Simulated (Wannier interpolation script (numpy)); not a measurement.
# Spin Hall conductivity of AlRu by two programs

AlRu (space group Pm3̄m, No. 221); a = 2.992 Å. The same cell went through two programs with PBE and spin–orbit coupling: the unnamed code with norm-conserving potentials and a cutoff of 910 eV, Quantum ESPRESSO with norm-conserving potentials and 966 eV. Both sets of Wannier functions (5 × 5 × 5 k-points) were summed by one script, so the plot compares the states and their Wannier functions, not the sum. σ^z_xy is the flow along x of spin along z, driven by a field along y. Values are in (ħ/e) S/cm and double in the other common unit, ħ/2e.

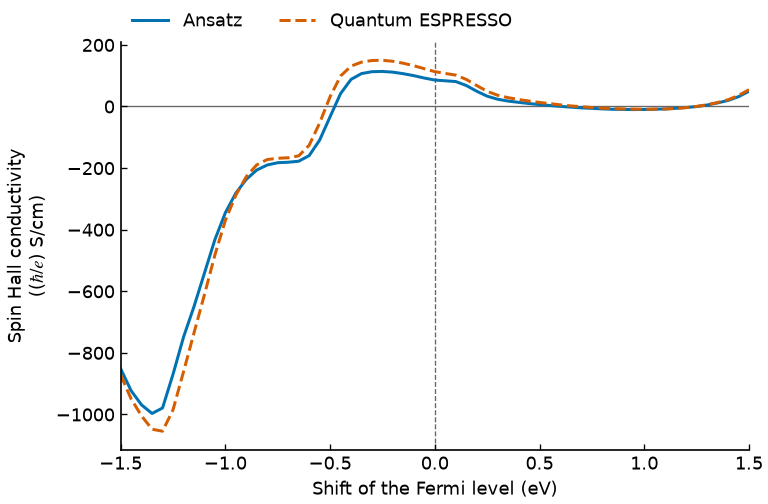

At the Fermi level the spin Hall conductivity σ^z_xy is 86 with the unnamed code and 113 (ħ/e) S/cm with Quantum ESPRESSO. Over the range shown the curves lie at most 115 (ħ/e) S/cm apart, at −1.25 eV, or 11 % of the largest value. Only the intrinsic part is computed, which comes from the bands of the perfect crystal; scattering at impurities adds to it in experiment.

Wall times in the study that this comes from, which may hold more runs than are used here (PBE, spin-orbit, AlRu, 2 atoms), on shared hosts:

| program | run | k-mesh | cutoff | hardware | wall time |
| --- | --- | --- | --- | --- | --- |
| Wannier interpolation script | sums over meshes up to 105×105×105 | 5×5×5 | 910 eV | 2 threads of Arm Neoverse V2 | 76 s |
| Quantum ESPRESSO's pw.x | SCF | 7×7×7 | 966 eV | 2 MPI ranks of Arm Neoverse V2 | 13 s |
| Quantum ESPRESSO's pw.x | states at fixed density | 5×5×5 | 966 eV | 2 MPI ranks of Arm Neoverse V2 | 2.7 min |
| Wannier interpolation script | sums over meshes up to 105×105×105 | 5×5×5 | 966 eV | 2 threads of Arm Neoverse V2 | 72 s |

Each time is that of one step. Some steps read the files of earlier runs, which need not all be listed here.
